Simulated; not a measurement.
**Zn_i (4-fold void) in ZnSe (F-43m), charge −1**

Aim: the structure, spin and electronic states of Zn_i (4-fold void) in ZnSe (F-43m) with charge −1. The model is a cell of 54 host atoms with 1 Zn put in.

Program: an electronic-structure code. Level of theory: plane-wave PAW DFT, r2SCAN; relaxation and single points of a defect supercell at fixed charge in a uniform background. Results are calculated unless marked as measured.

## 1. The starting structure

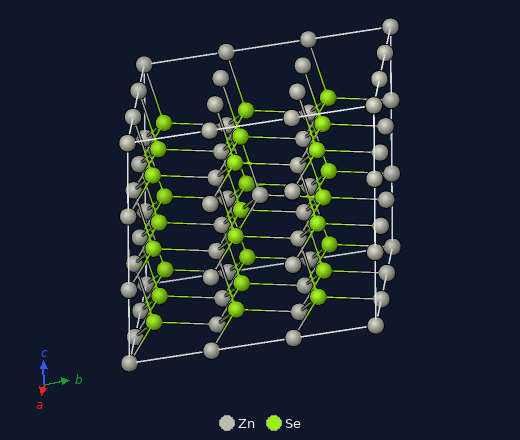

The cell as given, slightly off an axis (zinc light grey, selenium green). Bonds to atoms that aren't drawn are left out. Some periodic images of atoms are drawn too.

The cell holds 55 atoms: 28 Zn and 27 Se. Cell: a = 12.017 Å, b = 12.017 Å, c = 12.017 Å, α = 60.0°, β = 60.0°, γ = 60.0°. It derives from ZnSe (space group F-43m). Nearest the centre at fractional (0.167, 0.833, 0.833): Zn55 at 0.00 Å, Se36 at 2.45 Å, Se18 at 2.45 Å, Se6 at 2.45 Å, Se14 at 2.45 Å, Zn35 at 2.83 Å, Zn31 at 2.83 Å, Zn23 at 2.83 Å. The cell carries charge −1.

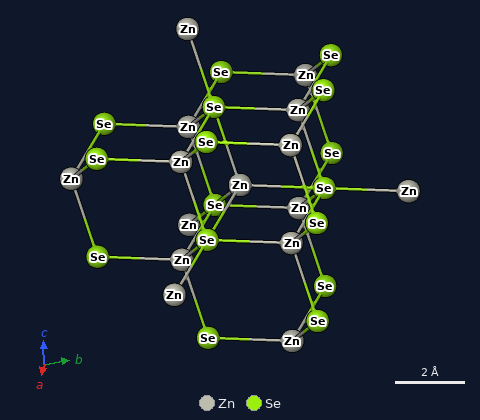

The atoms within 5 Å of the centre.

Known beforehand: the electronic dielectric constant, 7.48, and the static one, 10.54, computed on the host (DFPT, PBEsol, on the r2SCAN cell), and a cell off the functional's own equilibrium shifts the ionic part.

The cell's shortest repeat is 12.0 Å.

Spin is on, and the cell's moment is fixed at 1 μB.

## 2. Relaxation, r2SCAN

Random displacements of about 0.05 Å break the site symmetry at the start, so that the relaxation can reach a distorted minimum if there is one. Forces are taken at one point at (¼, ¼, ¼). The cell holds 1 electron more than the neutral one, with a uniform background that keeps it neutral on the whole. The electron count is odd, so at least one spin is unpaired; this run locks the moment at 1 μB.

qm1_M1.relax/input.yaml reads:

```yaml
crystal:
  lattice:
    - [0.0, 8.4973275, 8.4973275]
    - [8.4973275, 0.0, 8.4973275]
    - [8.4973275, 8.4973275, 0.0]
  atoms:
    - { symbol: Zn, position: [0.0, 0.0, 0.0] }
    - { symbol: Se, position: [0.08333333, 0.08333333, 0.08333333] }
    - { symbol: Zn, position: [0.0, 0.0, 0.33333333] }
    - { symbol: Se, position: [0.08333333, 0.08333333, 0.41666667] }
    - { symbol: Zn, position: [0.0, 0.0, 0.66666667] }
    - { symbol: Se, position: [0.08333333, 0.08333333, 0.75] }
    - { symbol: Zn, position: [0.0, 0.33333333, 0.0] }
    - { symbol: Se, position: [0.08333333, 0.41666667, 0.08333333] }
    - { symbol: Zn, position: [0.0, 0.33333333, 0.33333333] }
    - { symbol: Se, position: [0.08333333, 0.41666667, 0.41666667] }
    - { symbol: Zn, position: [0.0, 0.33333333, 0.66666667] }
    - { symbol: Se, position: [0.08333333, 0.41666667, 0.75] }
    - { symbol: Zn, position: [0.0, 0.66666667, 0.0] }
    - { symbol: Se, position: [0.08333333, 0.75, 0.08333333] }
    - { symbol: Zn, position: [0.0, 0.66666667, 0.33333333] }
    - { symbol: Se, position: [0.08333333, 0.75, 0.41666667] }
    - { symbol: Zn, position: [0.0, 0.66666667, 0.66666667] }
    - { symbol: Se, position: [0.08333333, 0.75, 0.75] }
    - { symbol: Zn, position: [0.33333333, 0.0, 0.0] }
    - { symbol: Se, position: [0.41666667, 0.08333333, 0.08333333] }
    - { symbol: Zn, position: [0.33333333, 0.0, 0.33333333] }
    - { symbol: Se, position: [0.41666667, 0.08333333, 0.41666667] }
    - { symbol: Zn, position: [0.33333333, 0.0, 0.66666667] }
    - { symbol: Se, position: [0.41666667, 0.08333333, 0.75] }
    - { symbol: Zn, position: [0.33333333, 0.33333333, 0.0] }
    - { symbol: Se, position: [0.41666667, 0.41666667, 0.08333333] }
    - { symbol: Zn, position: [0.33333333, 0.33333333, 0.33333333] }
    - { symbol: Se, position: [0.41666667, 0.41666667, 0.41666667] }
    - { symbol: Zn, position: [0.33333333, 0.33333333, 0.66666667] }
    - { symbol: Se, position: [0.41666667, 0.41666667, 0.75] }
    - { symbol: Zn, position: [0.33333333, 0.66666667, 0.0] }
    - { symbol: Se, position: [0.41666667, 0.75, 0.08333333] }
    - { symbol: Zn, position: [0.33333333, 0.66666667, 0.33333333] }
    - { symbol: Se, position: [0.41666667, 0.75, 0.41666667] }
    - { symbol: Zn, position: [0.33333333, 0.66666667, 0.66666667] }
    - { symbol: Se, position: [0.41666667, 0.75, 0.75] }
    - { symbol: Zn, position: [0.66666667, 0.0, 0.0] }
    - { symbol: Se, position: [0.75, 0.08333333, 0.08333333] }
    - { symbol: Zn, position: [0.66666667, 0.0, 0.33333333] }
    - { symbol: Se, position: [0.75, 0.08333333, 0.41666667] }
    - { symbol: Zn, position: [0.66666667, 0.0, 0.66666667] }
    - { symbol: Se, position: [0.75, 0.08333333, 0.75] }
    - { symbol: Zn, position: [0.66666667, 0.33333333, 0.0] }
    - { symbol: Se, position: [0.75, 0.41666667, 0.08333333] }
    - { symbol: Zn, position: [0.66666667, 0.33333333, 0.33333333] }
    - { symbol: Se, position: [0.75, 0.41666667, 0.41666667] }
    - { symbol: Zn, position: [0.66666667, 0.33333333, 0.66666667] }
    - { symbol: Se, position: [0.75, 0.41666667, 0.75] }
    - { symbol: Zn, position: [0.66666667, 0.66666667, 0.0] }
    - { symbol: Se, position: [0.75, 0.75, 0.08333333] }
    - { symbol: Zn, position: [0.66666667, 0.66666667, 0.33333333] }
    - { symbol: Se, position: [0.75, 0.75, 0.41666667] }
    - { symbol: Zn, position: [0.66666667, 0.66666667, 0.66666667] }
    - { symbol: Se, position: [0.75, 0.75, 0.75] }
    - { symbol: Zn, position: [0.166667, 0.833333, 0.833333] }
  host:
    repeats: [3, 3, 3]
    atoms:
      - { symbol: Zn, position: [0.0, 0.0, 0.0] }
      - { symbol: Se, position: [0.25, 0.25, 0.25] }
total_charge: -1
basis:
  ecutwfc: 500
  xc_grid: 2
hamiltonian:
  xc: r2scan
  pseudopotentials: { kind: paw, paw: { folder: soft_1 } }
kpoints:
  mp_grid: { grid: [1, 1, 1], shift: [0.25, 0.25, 0.25] }
magnetization:
  spin_polarized: true
  initial_magnetization: 1
  spin_locking: { lock_magnetization: hard }
scf:
  occupations: { method: fixed }
  max_iter: 60
output:
  forces: true
  charged_corrections:
    epsilon: 7.48
    static_epsilon: 10.54
    defect_position: [0.166667, 0.833333, 0.833333]
relax:
  f_tol: 0.02
  max_steps: 80
  random_displacement: { amplitude: 0.05, seed: 2952 }
checkpoint:
  write: "../qm1_M1.relax.run"
  compress: false
  write_wavefunctions: true
  write_every: 100000
```

The run is started by

```sh
> dft run input.yaml --threads 5 --pin off --max-ram 37683MiB --backend cuda --events-out ev --progress --plain --runs-dir out
```

Numbers of over 12 decimals in the logs are rounded to 6 here.

The log of the run:

```text
[... repeated set-up lines and file paths are left out, and long positions are rounded to six places ...]
Warning: This run holds its total moment fixed (magnetization.spin_locking.lock_magnetization: hard) and mixes its density by anderson or broyden (scf.mixing.algorithm, typed or taken by auto). [...]
Engine: dft, x86_64-unknown-linux-gnu
Pseudopotentials: kind: paw
Pseudopotential: Zn, paw, valence charge 12, recommended cutoff 500 eV (meta_gga), soft_1/Zn.paw
Pseudopotential: Se, paw, valence charge 16, recommended cutoff 500 eV (meta_gga), soft_1/Se.paw
Functional definition: r2SCAN
  parameter k0 = 0.174
  parameter k1 = 0.065
  parameter a1 = 4.9479
  exchange = r2scan_x(k0 = k0, k1 = k1, a1 = a1)
  correlation = r2scan_c
device memory: the entry about to start is reckoned to put 10.3 GiB on a device that reports 78.6 GiB free
GPU FFT provider: cuFFT
GPU libraries: cuBLAS 13.8.2, cuFFT 12.4.0, cuSOLVER 12.3.4
Crystal: 55 atoms, lattice volume = 1227.092 Å³
Basis set: ecut = 500 eV, 30923 PW (Γ), exchange–correlation on 180×180×180 points (8 copies of the dense FFT grid, shifted against one another)
Bands: 462, of which v1, the nominal top of the filled ones, is band 385 counted from 1 (384 counted from 0)
Symmetry: 1 space group operations
k-points: 1
Non-local potential: Zn, projectors of the file, l = 0: 2, l = 1: 2, l = 2: 3, l = 3: 1
Non-local potential: Se, projectors of the file, l = 0: 2, l = 1: 2, l = 2: 3, l = 3: 1
PAW form: soft (Blöchl's): semilocal exchange-correlation on the pseudo side does not see the compensation charge
PAW frozen core: Zn, regenerated for the run's functional (the file was generated under x = pbe(κ = 0.804, μ = 0.219515), c = pbe(β = 0.066725))
PAW frozen core: Se, regenerated for the run's functional (the file was generated under x = pbe(κ = 0.804, μ = 0.219515), c = pbe(β = 0.066725))
PAW one-centre angular grid: Zn, 590 points (default); XC on 160 Gauss nodes
PAW one-centre angular grid: Se, 590 points (default); XC on 160 Gauss nodes
Initial density: superposition of atomic densities (chi_scale 0.1, normalization cell, long waves kept (reshape's long-wave potential 0.19 eV rms))
Starting moments: Σ|m| = 1 μB on 55 of 55 sites
Initial wavefunctions: pseudopotential atomic-orbital guess
GPU buffer pool allocated for 729000 grid points (all kernels)
GPU transforms: local potential and band sums: pruned to the plane-wave sphere, on 90×90×90
Functional: x = r2scan, c = r2scan; τ floored in thin density (d = 2e-4 eV/Å³)
SCF iter   1: F=—  HF=-241066.974343 eV  |F-HF|=—  |Δ(HF+E_count)|=         —  Δρ=3.52e-2 (↑3.39e-2 ↓3.52e-2)  dr2=3.58e1  dr2_τ=4.21e-2  dr2_m=3.42e-2  M=1.000 μB ∫|m|=1.018 μB  β_m=1.20  ethr=3.10e-3  ⟨swp⟩=5.0  Hψ=3152  notcnv=0  defer=146
preconditioner: auto → Resta (q_TF=auto, 2.524 Å⁻¹)  ε∞=4.5  [insulator: Δε(μ)=0.561 eV  Ē_g=12.694 eV  n_scr=330 (ndim 8)  ℏωp=23.7 eV  f_vac=0.057  ε∞_Penn≈4.5]
spin=Collinear: Resta preconditioning applied to the charge; magnetization (m = ρ↑ − ρ↓) channel mixes plain (no charge-response kernel on spin).
SCF iter   2: F=—  HF=-241060.704582 eV  |F-HF|=—  |Δ(HF+E_count)|=    6.27e0  Δρ=1.86e-2 (↑1.86e-2 ↓1.86e-2)  dr2=1.12e1  dr2_τ=1.40e-2  dr2_m=8.23e-4  M=1.000 μB ∫|m|=1.061 μB  β_m=1.20  ethr=3.10e-3  ⟨swp⟩=2.0  Hψ=1483  notcnv=0  defer=145  κ⁻¹=1.0e0(r=1)
SCF iter   3: F=—  HF=-241058.564159 eV  |F-HF|=—  |Δ(HF+E_count)|=    2.14e0  Δρ=6.60e-3 (↑6.60e-3 ↓6.32e-3)  dr2=1.38e0  dr2_τ=2.83e-3  dr2_m=1.60e-3  M=1.000 μB ∫|m|=1.089 μB  β_m=1.20  ethr=1.45e-3  ⟨swp⟩=3.0  Hψ=1241  notcnv=0  defer=149  κ⁻¹=1.5e-2(r=2)
SCF iter   4: F=—  HF=-241058.348124 eV  |F-HF|=—  |Δ(HF+E_count)|=   2.16e-1  Δρ=2.25e-3 (↑1.81e-3 ↓2.25e-3)  dr2=1.84e-1  dr2_τ=3.68e-4  dr2_m=3.09e-3  M=1.000 μB ∫|m|=1.100 μB  β_m=1.20  ethr=1.80e-4  ⟨swp⟩=2.0  Hψ=1483  notcnv=0  defer=150  κ⁻¹=4.3e-3(r=3)
SCF iter   5: F=—  HF=-241058.479576 eV  |F-HF|=—  |Δ(HF+E_count)|=   1.31e-1  Δρ=1.61e-3 (↑1.61e-3 ↓1.50e-3)  dr2=9.13e-2  dr2_τ=1.67e-4  dr2_m=3.24e-4  M=1.000 μB ∫|m|=1.101 μB  β_m=1.20  ethr=2.39e-5  ⟨swp⟩=3.0  Hψ=1257  notcnv=0  defer=151  κ⁻¹=1.7e-3(r=4)
SCF iter   6: F=—  HF=-241058.463879 eV  |F-HF|=—  |Δ(HF+E_count)|=   1.57e-2  Δρ=8.15e-4 (↑8.08e-4 ↓8.15e-4)  dr2=2.24e-2  dr2_τ=3.72e-5  dr2_m=1.05e-5  M=1.000 μB ∫|m|=1.102 μB  β_m=1.20  ethr=1.19e-5  ⟨swp⟩=3.0  Hψ=1232  notcnv=0  defer=151  κ⁻¹=1.3e-4(r=5)
SCF iter   7: F=—  HF=-241058.452400 eV  |F-HF|=—  |Δ(HF+E_count)|=   1.15e-2  Δρ=3.50e-4 (↑3.40e-4 ↓3.50e-4)  dr2=4.53e-3  dr2_τ=1.39e-5  dr2_m=1.33e-5  M=1.000 μB ∫|m|=1.102 μB  β_m=1.20  ethr=2.92e-6  ⟨swp⟩=2.0  Hψ=1088  notcnv=0  defer=151  κ⁻¹=7.5e-5(r=6)
SCF iter   8: F=—  HF=-241058.449580 eV  |F-HF|=—  |Δ(HF+E_count)|=   2.82e-3  Δρ=2.21e-4 (↑2.16e-4 ↓2.21e-4)  dr2=1.23e-3  dr2_τ=2.98e-6  dr2_m=1.94e-6  M=1.000 μB ∫|m|=1.102 μB  β_m=1.20  ethr=5.89e-7  ⟨swp⟩=2.5  Hψ=1562  notcnv=0  defer=151  κ⁻¹=4.6e-6(r=7)
SCF iter   9: F=—  HF=-241058.450474 eV  |F-HF|=—  |Δ(HF+E_count)|=   8.94e-4  Δρ=1.81e-4 (↑1.81e-4 ↓1.74e-4)  dr2=9.05e-4  dr2_τ=1.71e-6  dr2_m=1.11e-6  M=1.000 μB ∫|m|=1.102 μB  β_m=1.20  ethr=1.60e-7  ⟨swp⟩=3.0  Hψ=1352  notcnv=0  defer=151  κ⁻¹=2.8e-6(r=8)
SCF iter  10: F=—  HF=-241058.450627 eV  |F-HF|=—  |Δ(HF+E_count)|=   1.52e-4  Δρ=5.68e-5 (↑5.62e-5 ↓5.68e-5)  dr2=1.35e-4  dr2_τ=1.95e-7  dr2_m=1.19e-7  M=1.000 μB ∫|m|=1.101 μB  β_m=1.20  ethr=1.18e-7  ⟨swp⟩=2.0  Hψ=1224  notcnv=0  defer=151  κ⁻¹=9.2e-7(r=8)
SCF iter  11: F=—  HF=-241058.450550 eV  |F-HF|=—  |Δ(HF+E_count)|=   7.67e-5  Δρ=2.67e-5 (↑2.61e-5 ↓2.67e-5)  dr2=3.22e-5  dr2_τ=5.87e-8  dr2_m=5.79e-8  M=1.000 μB ∫|m|=1.102 μB  β_m=1.20  ethr=1.75e-8  ⟨swp⟩=2.0  Hψ=929  notcnv=0  defer=151  κ⁻¹=4.3e-6(r=8)
SCF iter  12: F=-241058.450515 eV  HF=-241058.450519 eV  |F-HF|=3.94e-6  |Δ(HF+E_count)|=   3.12e-5  Δρ=9.27e-6 (↑9.27e-6 ↓8.41e-6)  dr2=3.00e-6  dr2_τ=1.08e-8  dr2_m=4.23e-8  M=1.000 μB ∫|m|=1.101 μB  ethr=1.30e-9  ⟨swp⟩=4.0  Hψ=2913  notcnv=0
SCF 1 converged in 12 iterations: F = -241058.450515 eV  dr2 = 3.00e-6
  greatest PAW one-centre occupation: 1.000 electrons in one spin orbital (limit 2), on the Se atom at site 5 (counted from 0), in its partial waves of l = 2
relax step   1: F+E_penalty+E_count = -241058.45051467 eV  Δ(F+E_penalty+E_count) = +0.000e0 eV  max|allowed force component| = 1.145e0 eV/Å  Δτ_max = 0.0000 Å  (12 SCF iters, dr2 threshold 1.00e-5 eV, accepted)
[... the SCF cycles and remarks between the steps are left out from here to the last step ...]
[...]
SCF iter   2: F=—  HF=-241059.279989 eV  |F-HF|=—  |Δ(HF+E_count)|=   3.73e-3  Δρ=1.71e-4 (↑1.71e-4 ↓1.69e-4)  dr2=6.79e-4  dr2_τ=1.86e-6  dr2_m=2.28e-7  M=1.000 μB ∫|m|=1.098 μB  β_m=1.20  ethr=2.87e-7  ⟨swp⟩=2.0  Hψ=1531  notcnv=0  defer=151  κ⁻¹=1.0e0(r=1)
SCF iter   3: F=—  HF=-241059.279921 eV  |F-HF|=—  |Δ(HF+E_count)|=   6.74e-5  Δρ=1.05e-4 (↑1.04e-4 ↓1.05e-4)  dr2=2.41e-4  dr2_τ=5.61e-7  dr2_m=7.87e-8  M=1.000 μB ∫|m|=1.098 μB  β_m=1.20  ethr=8.83e-8  ⟨swp⟩=2.0  Hψ=939  notcnv=0  defer=146  κ⁻¹=6.2e-2(r=2)
SCF iter   4: F=—  HF=-241059.279919 eV  |F-HF|=—  |Δ(HF+E_count)|=   2.99e-6  Δρ=2.77e-5 (↑2.77e-5 ↓2.54e-5)  dr2=1.95e-5  dr2_τ=4.39e-8  dr2_m=5.80e-8  M=1.000 μB ∫|m|=1.098 μB  β_m=1.20  ethr=3.14e-8  ⟨swp⟩=2.0  Hψ=1528  notcnv=0  defer=146  κ⁻¹=1.4e-3(r=3)
SCF iter   5: F=—  HF=-241059.281817 eV  |F-HF|=—  |Δ(HF+E_count)|=   1.90e-3  Δρ=1.73e-5 (↑1.48e-5 ↓1.73e-5)  dr2=7.29e-6  dr2_τ=1.94e-8  dr2_m=7.12e-8  M=1.000 μB ∫|m|=1.098 μB  β_m=1.20  ethr=2.53e-9  ⟨swp⟩=2.0  Hψ=1265  notcnv=0  defer=146  κ⁻¹=9.9e-4(r=4)
SCF iter   6: F=—  HF=-241059.281822 eV  |F-HF|=—  |Δ(HF+E_count)|=   5.48e-6  Δρ=4.26e-6 (↑4.26e-6 ↓3.95e-6)  dr2=9.06e-7  dr2_τ=2.47e-9  dr2_m=6.39e-9  M=1.000 μB ∫|m|=1.098 μB  β_m=1.20  ethr=9.48e-10  ⟨swp⟩=2.0  Hψ=1528  notcnv=0  defer=146  κ⁻¹=1.6e-4(r=5)
SCF iter   7: F=—  HF=-241059.281823 eV  |F-HF|=—  |Δ(HF+E_count)|=   6.06e-8  Δρ=2.27e-6 (↑2.27e-6 ↓2.14e-6)  dr2=3.04e-7  dr2_τ=7.09e-10  dr2_m=2.19e-9  M=1.000 μB ∫|m|=1.098 μB  β_m=1.20  ethr=1.18e-10  ⟨swp⟩=2.0  Hψ=1231  notcnv=0  defer=146  κ⁻¹=7.7e-5(r=6)
SCF iter   8: F=-241059.281823 eV  HF=-241059.281823 eV  |F-HF|=4.31e-8  |Δ(HF+E_count)|=   1.94e-7  Δρ=1.31e-6 (↑1.29e-6 ↓1.31e-6)  dr2=5.43e-8  dr2_τ=1.11e-10  dr2_m=2.09e-10  M=1.000 μB ∫|m|=1.098 μB  ethr=1.30e-11  ⟨swp⟩=2.0  Hψ=3228  notcnv=0
SCF 6 converged in 8 iterations: F = -241059.281823 eV  dr2 = 5.43e-8
relax step   6: F+E_penalty+E_count = -241059.28182274 eV  Δ(F+E_penalty+E_count) = -4.097e-4 eV  max|allowed force component| = 1.344e-2 eV/Å  Δτ_max = 0.0068 Å  (8 SCF iters, accepted)
NSCF: frozen V_eff on 1 k-points
the search or the solves at the SCF's close seem to have found levels that the self-consistency loop had missed (the run counts 2). By its estimate they hold under 1e-12 electrons; where the run keeps them, the occupations were computed again with them
iter 1 solved again at ethr=7.07e-12 eV; its pass at ethr=3.10e-3 eV (dr2=5.44e-8 eV) is discarded
SCF iter   1: F=—  HF=-241059.281823 eV  |F-HF|=—  |Δ(HF+E_count)|=         —  Δρ=1.31e-6 (↑1.29e-6 ↓1.31e-6)  dr2=5.42e-8  dr2_τ=1.11e-10  dr2_m=2.09e-10  M=1.000 μB ∫|m|=1.098 μB  β_m=1.20  ethr=7.07e-12  ⟨swp⟩=2.0  Hψ=3067  notcnv=0
SCF iter   2: F=-241059.281823 eV  HF=-241059.281823 eV  |F-HF|=2.71e-8  |Δ(HF+E_count)|=   2.34e-8  Δρ=1.03e-6 (↑1.03e-6 ↓1.03e-6)  dr2=3.49e-8  dr2_τ=6.28e-11  dr2_m=1.21e-11  M=1.000 μB ∫|m|=1.098 μB  ethr=7.05e-12  ⟨swp⟩=3.0  Hψ=2396  notcnv=0
SCF 7 converged in 2 iterations: F = -241059.281823 eV  dr2 = 3.49e-8
NSCF: frozen V_eff on 1 k-points
the band table was solved once a step of the walk had ended and its energy, with any forces and stress, was formed, with the checks that follow a solve (3278 applications of the Hamiltonian). They found nothing against the state; [...]
SCF converged after 2 iterations
Stability not checked: this state was not tested for a lower state beside it, because the mixer in use, unlike msr1, does not test its closes by its own steps (another_mixer; see scf.mixing.algorithm and scf.lower_state_search)
Magnetization: 1.0000 μB (385.0000 up, 384.0000 down)
Absolute magnetization: 1.0973 μB (∫|ρ↑−ρ↓|, with the PAW one-centre terms)
Spin contamination: 0.0005 ħ² per cell (⟨S²⟩ above its minimum at these occupations)
Per-site moments (μB) at R_I (Å): [(0.0060273, 1.007747), (0.011175, 1.007747), (0.00899962, 1.009517), [... 52 left out ...]
Free energy (F): -241059.281823 eV
Harris-Foulkes:  -241059.281823 eV  (|F-HF|=2.71e-8)
Internal energy: -241059.281823 eV  (E = F + TS)
E sigma→0 (E₀):  -241059.281823 eV
Fermi energy:    8.870048 (↑ 8.870048, ↓ 8.110853) eV
--- Per-component energies (eV) ---
  E_band       = -10782.509495
  E_kinetic    = 7122.830227
  E_local      = -132485.802110  (includes V_loc(G=0)·N_el)
  E_nonlocal   = 13581.669870
  E_hartree    = 61246.293951
  E_xc         = -4152.506252
  E_vxc        = -4079.553322  (∫ρ·V_xc dr)
  E_paw        = -111483.616748  (= ΣΔE_a)
  E_vpaw       = -17618.269187  (= ΣTr[D̂ρ^β])
  E_aug_tail   = 0.001994  (compensation charges beyond the density's cutoff)
  E_vtau       = 204.026022  (kinetic-family band-sum trace: ∫τ·v_τ [+ j·A + Jᵃ·Aᵃ] dr)
  E_ewald      = -74835.390963
  E_core_change = -52.761792  (= ΣΔE_core)
  E_smearing   = -0.000000  (= −TS)
  E_closure    = 0.000000  (closes the sum)
  E_deformation_potential = -12.445964  (in the stress; not in F)
  Σ components = -241059.281823   (vs F -241059.281823, Δ=0.00e0)
--- Forces (eV/Å), atoms counted from 1 ---
  atom   1  Zn    -0.00231803     0.00340645     0.00097386
  atom   2  Se     0.00059432    -0.00083632    -0.00010769
  [... 2 atoms left out ...]
  atom   5  Zn     0.00626811     0.00009510     0.00377348
  atom   6  Se    -0.00027756    -0.01018352     0.00699011
  [... 6 atoms left out ...]
  atom  13  Zn     0.00644394     0.00637663     0.00286970
  atom  14  Se    -0.00157043    -0.00648132    -0.00495809
  [... 3 atoms left out ...]
  atom  18  Se    -0.00099482     0.00001094    -0.00039138
  [... 4 atoms left out ...]
  atom  23  Zn     0.00220137     0.00339882    -0.00016808
  [... 7 atoms left out ...]
  atom  31  Zn     0.00100820    -0.00050168     0.00345393
  [... 3 atoms left out ...]
  atom  35  Zn    -0.00051892     0.00497620     0.00430061
  atom  36  Se    -0.00682154     0.00335390     0.00042922
  [... 18 atoms left out ...]
  atom  55  Zn    -0.00363834    -0.00161492     0.00188872
  max |Σ_I F_I| component: 6.13e-4 eV/Å
--- Charged-cell corrections in eV (Makov–Payne, q = -1.000 e, ε = 10.540) ---
  F (periodic)     = -241059.281823  (uncorrected; the corrections below are reported, never added to it)
  E_corr1          = +0.184287  (monopole, q²α_M/2εL)
  F Makov-Payne    = -241059.097536  (F + E_corr1; no measured alignment; for a localised charge, not one spread in a band: unchecked)
  no potential alignment in this run, which stands beside a crystal: run the host's input off dft write-host-input, and read the two finished runs by dft place-levels (neither reads a slab, a wire or a sheet, whose cell leaves a vacuum)
--- Band table (eV) ---
  k-point 0 ↑: bands = ["-41.2678", "-41.2500", "-41.2499", "-41.2176", [... 454 left out ...] "14.5801", "14.5808", "14.6042", "14.6481"]
  k-point 0 ↓: bands = ["-41.2641", "-41.2483", "-41.2482", "-41.2173", [... 454 left out ...] "14.6042", "14.6048", "14.6344", "14.6741"]
--- Relaxed structure (6 steps of the walk, 6 accepted, 0 SCFs on fresh bases) ---
  F+E_penalty+E_count = -241059.28182274 eV   max|allowed force component| = 1.344e-2 eV/Å
  atoms:
    - { symbol: Zn, position: [0.001082, -0.002242, -0.001550] }
    - { symbol: Se, position: [0.082896, 0.081473, 0.081905] }
    [... 2 atoms left out ...]
    - { symbol: Zn, position: [-0.002807, 0.007895, 0.663607] }
    - { symbol: Se, position: [0.074044, 0.106985, 0.740531] }
    [... 6 atoms left out ...]
    - { symbol: Zn, position: [-0.002917, 0.663234, 0.008424] }
    - { symbol: Se, position: [0.073802, 0.739909, 0.107940] }
    [... 3 atoms left out ...]
    - { symbol: Se, position: [0.084948, 0.751080, 0.751546] }
    [... 4 atoms left out ...]
    - { symbol: Zn, position: [0.331810, -0.001985, 0.667423] }
    [... 7 atoms left out ...]
    - { symbol: Zn, position: [0.331599, 0.667314, -0.001687] }
    [... 3 atoms left out ...]
    - { symbol: Zn, position: [0.341779, 0.663340, 0.663622] }
    - { symbol: Se, position: [0.440952, 0.740241, 0.740364] }
    [... 18 atoms left out ...]
    - { symbol: Zn, position: [0.174947, 0.841078, 0.841936] }
```

The job ended after 17 s (1 × NVIDIA H100 80GB HBM3 with 5 threads of AMD EPYC 7R13 (Zen 3), shared host; peak memory 3.3 GiB).

(Part 1 of 2 ends here.)

[Logs are printed without paths, hosts, clocks, repeated set-up lines and the standing remarks that a program may print on its own settings, such as how far it seeks lower states.]

[Hosts, paths, dates, database ids (printed as entryN), source tags and the programs' standing remarks are cut or masked in the printed files.]

[A defect's name tells the site on which it was built; relaxed atoms can leave that site.]

[For some hosts the program warned that the k-mesh of the response run may be too coarse for force constants and the static dielectric constant; such warnings are not shown here.]
